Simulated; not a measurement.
BaTiO3 (Pm-3m): refractive index against wavelength

The refractive index of BaTiO3 (Pm-3m) below the direct gap (1.91 eV on the mesh) is read from one computed spectrum, n = √(Re ε).

Cell: a, b, c = 4.006, 4.006, 4.006 Å (primitive vectors), 5 atoms.

Method: PBE, independent particles, k-mesh 6×6×6 with interpolation inside its cells, Gaussian parameter 0.1 eV.

Launch of the response step: `dft run input.yaml --threads 4 --pin off --max-ram 8192MiB --backend cpu --events-out ev --progress --plain --runs-dir out`. The run took 10 s, on 4 threads of Intel(R) Xeon(R) Platinum 8488C (Sapphire Rapids) (shared host).

```tsv
wavelength (nm)	photon energy E (eV)	n
3000	0.413	2.6237
2000	0.620	2.6358
1550	0.800	2.6509
1310	0.946	2.6669
1064	1.165	?
```

In the single-oscillator model n² − 1 = E₀E_d/(E₀² − E²), so 1/(n² − 1) = E₀/E_d − E²/(E₀E_d) is linear in E².

Working, on the rows shown:

| x = E² (eV²) | y = 1/(n² − 1) |
| --- | --- |
| 0.170801 | 0.169958 |
| 0.384302 | 0.16814 |
| 0.639837 | 0.165913 |
| 0.895757 | 0.163603 |

Means: x̄ = 0.52267, ȳ = 0.1669. Σ(x − x̄)(y − ȳ) = -0.002593, Σ(x − x̄)² = 0.2959. Slope = -0.002593 / 0.2959 = -0.008765; intercept = ȳ − slope · x̄ = 0.17148. Turned back into n, the line misses the rows shown by at most 0.00025.

**Question.** What does the fit predict for the withheld row, and how well does it do?

**Answer.** At x = 1.3578 the line gives y = 0.15958, that is 2.6956. The run gave 2.6982, so the extrapolation is off by 0.0026, 3 % of the range in the table.

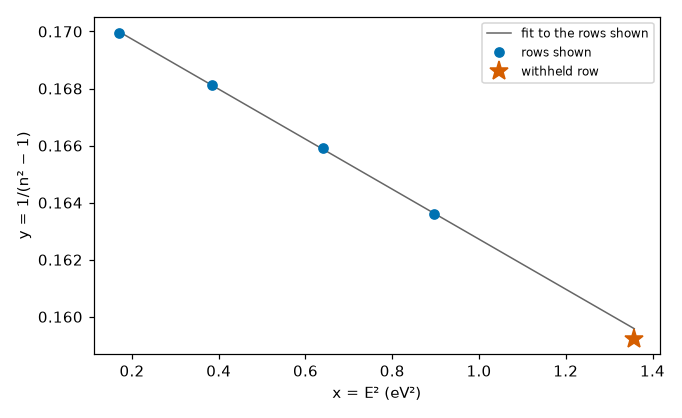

Refitted with all rows, the slope is -0.009042 and the intercept 0.1716. These give E₀ = √(intercept/−slope) = 4.36 eV and E_d = E₀/intercept = 25.4 eV; E₀ is 2.3 times the direct gap. The electronic limit at long wavelengths, without lattice vibrations, is n = √(1 + 1/intercept) = 2.613. Excitons are left out and so are local fields; PBE gaps are as a rule too small. Spin-orbit coupling is left out.

[Logs are printed without paths, hosts, clocks, repeated set-up lines and the standing remarks that a program may print on its own settings, such as how far it seeks lower states.]
